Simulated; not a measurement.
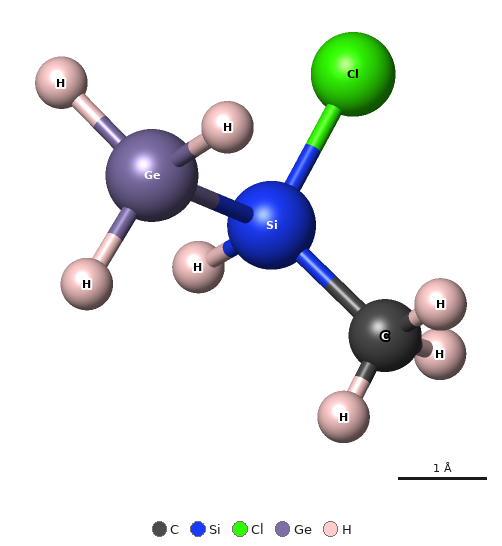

Figure 1. The input geometry (ball-and-stick view, seen at a tilt). Sticks mark near contacts.

# Run report: CH7ClGeSi, molecular dynamics

CH7ClGeSi, computed with RKS BLYP/6-31G*.

The geometry comes from this level: PBE0-D4/def2-TZVP.

The input:
```yaml
crystal:
  periodic: [false, false, false]
  atoms:
    - {symbol: C, position_ang: [0.091737, 1.581460, 0.754239]}
    - {symbol: Si, position_ang: [0.416570, -0.250783, 0.678232]}
    - {symbol: Cl, position_ang: [2.460659, -0.566274, 0.589624]}
    - {symbol: Ge, position_ang: [-0.559402, -1.275051, -1.234340]}
    - {symbol: H, position_ang: [0.464091, 2.080306, -0.142682]}
    - {symbol: H, position_ang: [0.583576, 2.021035, 1.624768]}
    - {symbol: H, position_ang: [-0.982959, 1.767694, 0.832659]}
    - {symbol: H, position_ang: [-0.060673, -0.915295, 1.919351]}
    - {symbol: H, position_ang: [-2.089170, -1.097686, -1.214276]}
    - {symbol: H, position_ang: [-0.015867, -0.624534, -2.517422]}
    - {symbol: H, position_ang: [-0.243163, -2.777872, -1.269555]}
basis:
  gaussian: {orbitals: "6-31G*"}
hamiltonian: {xc: {name: BLYP}}
md: {timestep: 0.5 fs, n_steps: 20, ensemble: nvt_langevin, temperature: 700, initial_velocities: maxwell_boltzmann, friction: 0.01, seed: 525}
```

Hardware: 4 threads of Arm Neoverse V2, 23 GiB of memory available, shared host.

Launched with:
```bash
dft run in.yaml --threads 4 --pin off --events-out ev --progress --plain --max-ram 10444MiB
```

Log:
```
Functional definition: BLYP
  name "BLYP"
  cite "Becke, Phys. Rev. A 38, 3098 (1988) doi:10.1103/PhysRevA.38.3098"
  cite "Lee, Yang & Parr, Phys. Rev. B 37, 785 (1988) doi:10.1103/PhysRevB.37.785"
  parameter beta = 0.0042
  parameter a = 0.04918
  parameter b = 0.132
  parameter c = 0.2533
  parameter d = 0.349
  exchange = b88_x(beta = beta)
  correlation = lyp_c(a = a, b = b, c = c, d = d)
1275 factors; their error is unknown
mean field evaluation 1: about -78056.0585 eV, gradient 5.5e1 eV
mean field evaluation 2: about -78047.6951 eV, gradient 7.4e1 eV
mean field evaluation 4: about -78062.7328 eV, gradient 3.1e0 eV
mean field evaluation 8: about -78062.7623 eV, gradient 5.7e-2 eV
mean field evaluation 16: about -78062.6975 eV, gradient 1.1e-4 eV
mean field -78062.69748242 eV, -2868.7512196821 hartree, gradient 2.6e-5 eV, S^2 0.000000; 0 other end points of the search recorded, 0 dependent functions left out
the calculation of the forces begins
reference -78062.69785155 eV, -2868.7512332474 hartree; 38, 38 occupied and 64, 64 virtual orbitals, 1275 factors
md step     0: t =     0.00 fs  T =   636.4 K  F+E_penalty+E_count = -78062.69748242 eV  E_kin = 0.904820 eV  (27 SCF iters)
these checks for a lower state are left out or cut short: starts, cluster_reference, orbital_swaps, neighbouring_geometries, increment
1275 factors; their error is unknown
mean field -78062.70199656 eV, -2868.7513855736 hartree, gradient 1.7e-5 eV, S^2 0.000000; 0 other end points of the search recorded, 0 dependent functions left out
[... from here on the field's lines of each further geometry are left out, up to the last ...]
md step     1: t =     0.50 fs  T =   668.5 K  F+E_penalty+E_count = -78062.70199656 eV  E_kin = 0.950465 eV  (27 SCF iters)
md step     2: t =     1.00 fs  T =   650.9 K  F+E_penalty+E_count = -78062.67397172 eV  E_kin = 0.925504 eV  (27 SCF iters)
md step     3: t =     1.50 fs  T =   642.3 K  F+E_penalty+E_count = -78062.61684698 eV  E_kin = 0.913233 eV  (27 SCF iters)
md step     4: t =     2.00 fs  T =   573.7 K  F+E_penalty+E_count = -78062.53966997 eV  E_kin = 0.815658 eV  (28 SCF iters)
md step     5: t =     2.50 fs  T =   515.2 K  F+E_penalty+E_count = -78062.45768281 eV  E_kin = 0.732546 eV  (27 SCF iters)
md step     6: t =     3.00 fs  T =   492.6 K  F+E_penalty+E_count = -78062.38133986 eV  E_kin = 0.700456 eV  (27 SCF iters)
md step     7: t =     3.50 fs  T =   447.7 K  F+E_penalty+E_count = -78062.31606193 eV  E_kin = 0.636581 eV  (28 SCF iters)
md step     8: t =     4.00 fs  T =   418.1 K  F+E_penalty+E_count = -78062.26765631 eV  E_kin = 0.594505 eV  (27 SCF iters)
md step     9: t =     4.50 fs  T =   397.7 K  F+E_penalty+E_count = -78062.23931176 eV  E_kin = 0.565454 eV  (29 SCF iters)
md step    10: t =     5.00 fs  T =   372.8 K  F+E_penalty+E_count = -78062.22998331 eV  E_kin = 0.530032 eV  (29 SCF iters)
md step    11: t =     5.50 fs  T =   361.3 K  F+E_penalty+E_count = -78062.23297268 eV  E_kin = 0.513726 eV  (28 SCF iters)
md step    12: t =     6.00 fs  T =   367.5 K  F+E_penalty+E_count = -78062.24002491 eV  E_kin = 0.522477 eV  (28 SCF iters)
md step    13: t =     6.50 fs  T =   385.2 K  F+E_penalty+E_count = -78062.24335049 eV  E_kin = 0.547674 eV  (28 SCF iters)
md step    14: t =     7.00 fs  T =   353.5 K  F+E_penalty+E_count = -78062.23502444 eV  E_kin = 0.502619 eV  (28 SCF iters)
md step    15: t =     7.50 fs  T =   390.0 K  F+E_penalty+E_count = -78062.22076990 eV  E_kin = 0.554548 eV  (28 SCF iters)
md step    16: t =     8.00 fs  T =   391.4 K  F+E_penalty+E_count = -78062.21224343 eV  E_kin = 0.556448 eV  (28 SCF iters)
md step    17: t =     8.50 fs  T =   425.5 K  F+E_penalty+E_count = -78062.21711566 eV  E_kin = 0.604935 eV  (28 SCF iters)
md step    18: t =     9.00 fs  T =   428.7 K  F+E_penalty+E_count = -78062.24710079 eV  E_kin = 0.609555 eV  (28 SCF iters)
md step    19: t =     9.50 fs  T =   460.0 K  F+E_penalty+E_count = -78062.30769621 eV  E_kin = 0.654112 eV  (28 SCF iters)
the calculation of the forces begins
reference -78062.37978017 eV, -2868.7395443400 hartree; 38, 38 occupied and 64, 64 virtual orbitals, 1275 factors
1275 factors; their error is unknown
mean field evaluation 192: about -78062.3794 eV, gradient 6.7e-4 eV
mean field -78062.37941053 eV, -2868.7395307558 hartree, gradient 1.9e-5 eV, S^2 0.000000; 1 other end points of the search recorded, 0 dependent functions left out
the calculation of the forces begins
reference -78062.37978017 eV, -2868.7395443400 hartree; 38, 38 occupied and 64, 64 virtual orbitals, 1275 factors
md step    20: t =    10.00 fs  T =   532.6 K  F+E_penalty+E_count = -78062.37941053 eV  E_kin = 0.757289 eV  (28 SCF iters)
```

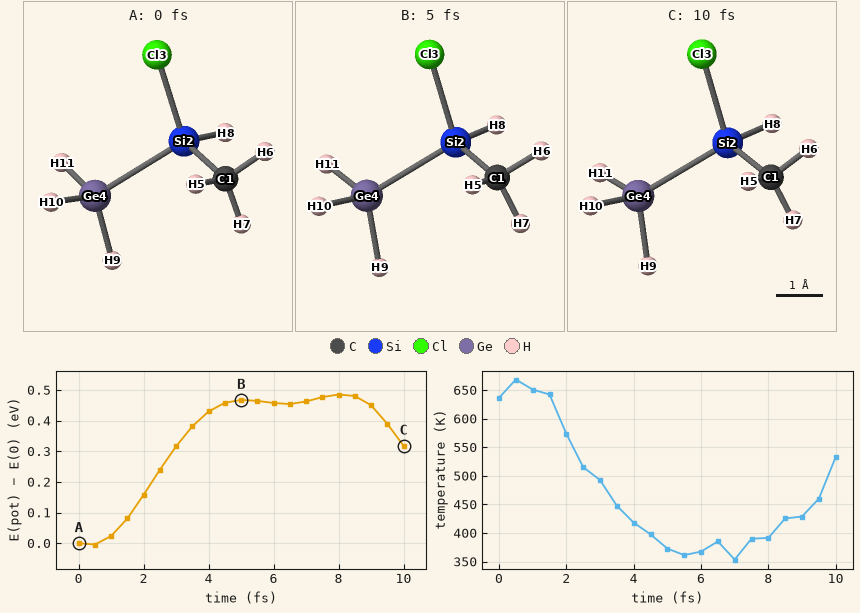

Figure 2. Frames of the molecular dynamics (ball-and-stick, seen at a tilt) above the curves, on which the letters mark them. The trajectory kept here has 21 frames over 10 fs. The temperature starts at 636 K, ranges from 353 to 668 K and averages 406 K over the second half. The potential energy ends 0.318 eV above its first value. After an unweighted best fit of the last frame on the first, the root-mean-square displacement is 0.16 Å.

```
Total energy: -78062.37978017 eV, -2868.7395443400 hartree
Atom 0 at     0.155959     1.642270     0.706991 Å, force     0.436619     0.083645    -1.010404 eV/Å
Atom 1 at     0.389747    -0.219269     0.641224 Å, force     0.573385    -0.111543     0.798832 eV/Å
Atom 2 at     2.484309    -0.541148     0.599613 Å, force     0.211286    -0.016931    -0.248257 eV/Å
Atom 3 at    -0.567498    -1.316891    -1.232302 Å, force    -0.982444    -0.084729    -1.095800 eV/Å
Atom 4 at     0.581233     2.263851    -0.095438 Å, force     0.160472    -0.417645    -0.353270 eV/Å
Atom 5 at     0.638011     1.975673     1.583695 Å, force     1.165726     0.364950     1.557235 eV/Å
Atom 6 at    -0.820121     2.022668     0.854872 Å, force    -1.875204     0.061090    -0.041999 eV/Å
Atom 7 at     0.124989    -0.822745     2.014909 Å, force    -0.438633     0.152384    -0.512398 eV/Å
Atom 8 at    -2.110195    -1.038180    -1.455959 Å, force     0.171841     0.024905     0.431903 eV/Å
Atom 9 at    -0.084859    -0.764803    -2.615475 Å, force     0.363333     0.077370     0.214803 eV/Å
Atom 10 at    -0.473788    -2.855886    -1.368026 Å, force     0.213616    -0.133497     0.259355 eV/Å
Dipole moment:    -0.373172     0.288463     0.103434 e Å
```

Trajectory as extended XYZ (Å, eV, eV/Å), 9 of the 21 frames kept, from step=0 to step=20:
```
11
Properties=species:S:1:pos:R:3:forces:R:3 step=0 time_fs=0.0 energy=-78062.69748 temperature=636.4
C     0.0917    1.5815    0.7542   -0.0363   0.1480   0.0293
Si    0.4166   -0.2508    0.6782   -0.4300  -0.2200   0.0620
Cl    2.4607   -0.5663    0.5896    0.8494  -0.1378   0.0014
Ge   -0.5594   -1.2751   -1.2343   -0.0169   0.0007   0.0365
H     0.4641    2.0803   -0.1427    0.0996   0.1931  -0.2621
H     0.5836    2.0210    1.6248    0.1345   0.1867   0.2649
H    -0.9830    1.7677    0.8327   -0.3333   0.1027   0.0293
H    -0.0607   -0.9153    1.9194   -0.0810  -0.0885   0.1868
H    -2.0892   -1.0977   -1.2143   -0.3165   0.0153  -0.0314
H    -0.0159   -0.6245   -2.5174    0.0866   0.1058  -0.2756
H    -0.2432   -2.7779   -1.2696    0.0440  -0.3059  -0.0411
11
Properties=species:S:1:pos:R:3:forces:R:3 step=2 time_fs=1.0 energy=-78062.67397 temperature=650.9
C     0.1005    1.5827    0.7442   -0.6458   0.8629   1.2384
Si    0.4132   -0.2467    0.6745   -0.1361  -0.0840  -0.2202
Cl    2.4624   -0.5645    0.5921    0.7819  -0.1116  -0.0508
Ge   -0.5603   -1.2786   -1.2330   -0.2027  -0.4810  -0.2697
H     0.4604    2.1077   -0.1315    0.2785   0.2707  -0.5107
H     0.5837    2.0356    1.6533   -0.1208  -0.2666  -0.5394
H    -0.9885    1.8206    0.8485    0.3533  -0.2341  -0.1199
H    -0.0148   -0.8994    1.9125   -0.2968  -0.2557   0.5112
H    -2.1090   -1.0762   -1.2524    0.0027  -0.0556   0.0311
H    -0.0264   -0.6335   -2.5404    0.0740   0.0079  -0.0660
H    -0.2533   -2.8280   -1.2767   -0.0883   0.3470  -0.0041
11
Properties=species:S:1:pos:R:3:forces:R:3 step=5 time_fs=2.5 energy=-78062.45768 temperature=515.2
C     0.1142    1.5846    0.7298   -1.2588   1.9032   2.3575
Si    0.4069   -0.2424    0.6685    0.2282   0.0234  -0.3903
Cl    2.4643   -0.5619    0.5939    0.6898  -0.0824  -0.1288
Ge   -0.5612   -1.2842   -1.2310   -0.5415  -1.0172  -0.8049
H     0.4622    2.1489   -0.1262    0.3890   0.1776  -0.4993
H     0.5864    2.0536    1.6939   -0.3527  -0.7704  -1.4716
H    -0.9907    1.8907    0.8648    1.0634  -0.6900  -0.3114
H     0.0462   -0.8826    1.9147   -0.5109  -0.3786   0.7624
H    -2.1387   -1.0457   -1.3068    0.4445  -0.1617   0.1484
H    -0.0458   -0.6413   -2.5766    0.0574  -0.1359   0.2691
H    -0.2733   -2.9046   -1.2977   -0.2082   1.1319   0.0690
11
Properties=species:S:1:pos:R:3:forces:R:3 step=8 time_fs=4.0 energy=-78062.26766 temperature=418.1
C     0.1271    1.5879    0.7200   -1.2678   2.6814   2.1576
Si    0.4008   -0.2389    0.6622    0.4858   0.0027  -0.2674
Cl    2.4671   -0.5584    0.5960    0.5949  -0.0596  -0.1999
Ge   -0.5621   -1.2903   -1.2298   -0.8707  -1.2752  -1.3105
H     0.4806    2.1886   -0.1324    0.2443  -0.2491  -0.0662
H     0.5840    2.0624    1.6963   -0.2049  -0.9144  -1.5578
H    -0.9652    1.9465    0.8773    1.0338  -0.9306  -0.4536
H     0.0956   -0.8767    1.9260   -0.6110  -0.3470   0.7128
H    -2.1637   -1.0249   -1.3585    0.7742  -0.2340   0.2732
H    -0.0612   -0.6559   -2.6125    0.0501  -0.2344   0.5606
H    -0.3013   -2.9623   -1.3213   -0.2287   1.5602   0.1513
11
Properties=species:S:1:pos:R:3:forces:R:3 step=10 time_fs=5.0 energy=-78062.22998 temperature=372.8
C     0.1347    1.5931    0.7162   -1.0072   2.7036   1.6057
Si    0.3977   -0.2366    0.6579    0.5855  -0.0077  -0.1230
Cl    2.4693   -0.5554    0.5970    0.5371  -0.0504  -0.2338
Ge   -0.5628   -1.2946   -1.2294   -1.0200  -1.3358  -1.5659
H     0.4934    2.2126   -0.1352    0.1682  -0.4957   0.1565
H     0.5794    2.0518    1.6801    0.0916  -0.7672  -1.1828
H    -0.9300    1.9726    0.8844    0.5445  -0.9120  -0.4848
H     0.1181   -0.8720    1.9363   -0.6353  -0.2848   0.5856
H    -2.1714   -1.0194   -1.3895    0.8709  -0.2479   0.3502
H    -0.0719   -0.6676   -2.6323    0.0630  -0.2706   0.6988
H    -0.3252   -2.9831   -1.3332   -0.1984   1.6684   0.1936
11
Properties=species:S:1:pos:R:3:forces:R:3 step=12 time_fs=6.0 energy=-78062.24003 temperature=367.5
C     0.1415    1.6007    0.7135   -0.6148   2.1833   0.7871
Si    0.3950   -0.2338    0.6543    0.6529  -0.0168   0.0307
Cl    2.4715   -0.5529    0.5983    0.4817  -0.0418  -0.2573
Ge   -0.5635   -1.2985   -1.2290   -1.1359  -1.3186  -1.7116
H     0.5046    2.2294   -0.1330    0.1644  -0.5950   0.1789
H     0.5742    2.0336    1.6511    0.5555  -0.4302  -0.4072
H    -0.8867    1.9873    0.8879   -0.3095  -0.7110  -0.4404
H     0.1343   -0.8693    1.9472   -0.6412  -0.2022   0.4196
H    -2.1724   -1.0185   -1.4135    0.8901  -0.2372   0.4117
H    -0.0836   -0.6851   -2.6462    0.0984  -0.2611   0.7583
H    -0.3531   -2.9847   -1.3428   -0.1417   1.6307   0.2301
11
Properties=species:S:1:pos:R:3:forces:R:3 step=15 time_fs=7.5 energy=-78062.22077 temperature=390.0
C     0.1487    1.6142    0.7115    0.0538   0.7846  -1.0345
Si    0.3932   -0.2292    0.6494    0.6477  -0.0702   0.3373
Cl    2.4758   -0.5491    0.5986    0.4018  -0.0294  -0.2697
Ge   -0.5647   -1.3051   -1.2291   -1.1527  -1.1528  -1.6805
H     0.5256    2.2460   -0.1228    0.1954  -0.6039   0.0332
H     0.5746    2.0006    1.5987    1.4540   0.3176   1.3826
H    -0.8281    2.0008    0.8811   -1.8787  -0.1861  -0.2330
H     0.1446   -0.8599    1.9715   -0.5933  -0.0405   0.0565
H    -2.1549   -1.0212   -1.4384    0.7184  -0.1777   0.4604
H    -0.0940   -0.7168   -2.6484    0.1862  -0.1746   0.6764
H    -0.3970   -2.9593   -1.3548   -0.0327   1.3330   0.2713
11
Properties=species:S:1:pos:R:3:forces:R:3 step=18 time_fs=9.0 energy=-78062.24710 temperature=428.7
C     0.1532    1.6302    0.7096    0.5044  -0.1039  -1.8790
Si    0.3916   -0.2231    0.6441    0.5987  -0.1332   0.6663
Cl    2.4809   -0.5447    0.5993    0.2981  -0.0179  -0.2656
Ge   -0.5662   -1.3125   -1.2309   -1.1208  -0.6442  -1.3535
H     0.5558    2.2583   -0.1070    0.1967  -0.5262  -0.1916
H     0.6017    1.9799    1.5732    1.7452   0.6364   2.2625
H    -0.8048    2.0136    0.8639   -2.5807   0.1795  -0.0370
H     0.1402   -0.8400    2.0008   -0.5079   0.1047  -0.3369
H    -2.1314   -1.0287   -1.4519    0.4522  -0.0793   0.4624
H    -0.0937   -0.7492   -2.6293    0.3069  -0.0087   0.3874
H    -0.4416   -2.9008   -1.3666    0.1072   0.5929   0.2848
11
Properties=species:S:1:pos:R:3:forces:R:3 step=20 time_fs=10.0 energy=-78062.37941 temperature=532.6
C     0.1560    1.6423    0.7070    0.4366   0.0836  -1.0104
Si    0.3897   -0.2193    0.6412    0.5734  -0.1115   0.7988
Cl    2.4843   -0.5411    0.5996    0.2113  -0.0169  -0.2483
Ge   -0.5675   -1.3169   -1.2323   -0.9824  -0.0847  -1.0958
H     0.5812    2.2639   -0.0954    0.1605  -0.4176  -0.3533
H     0.6380    1.9757    1.5837    1.1657   0.3649   1.5572
H    -0.8201    2.0227    0.8549   -1.8752   0.0611  -0.0420
H     0.1250   -0.8227    2.0149   -0.4386   0.1524  -0.5124
H    -2.1102   -1.0382   -1.4560    0.1718   0.0249   0.4319
H    -0.0849   -0.7648   -2.6155    0.3633   0.0774   0.2148
H    -0.4738   -2.8559   -1.3680    0.2136  -0.1335   0.2594
```

Key numbers:

```csv
quantity,value
outcome,finished
mean temperature over the second half,406 K
trajectory,"20 steps, 10 fs"
ensemble,nvt_langevin
temperature in the input,700 K
time step,0.5 fs
potential energy (last step),−78062.3798 eV
SCF solution under orbital rotations (last step),stable
largest force (length of the vector) (last step),1.979 eV/Å
dipole moment (last step),2.32 D
wall time,22 s (CPU time 80 s)
peak memory,0.47 GiB
```

So short a trajectory is not equilibrated. The logged temperature at the start can lie below the typed one, since it is counted over all degrees of freedom. The mean temperature stays far from the 700 K of the thermostat over the second half: the run isn't equilibrated.
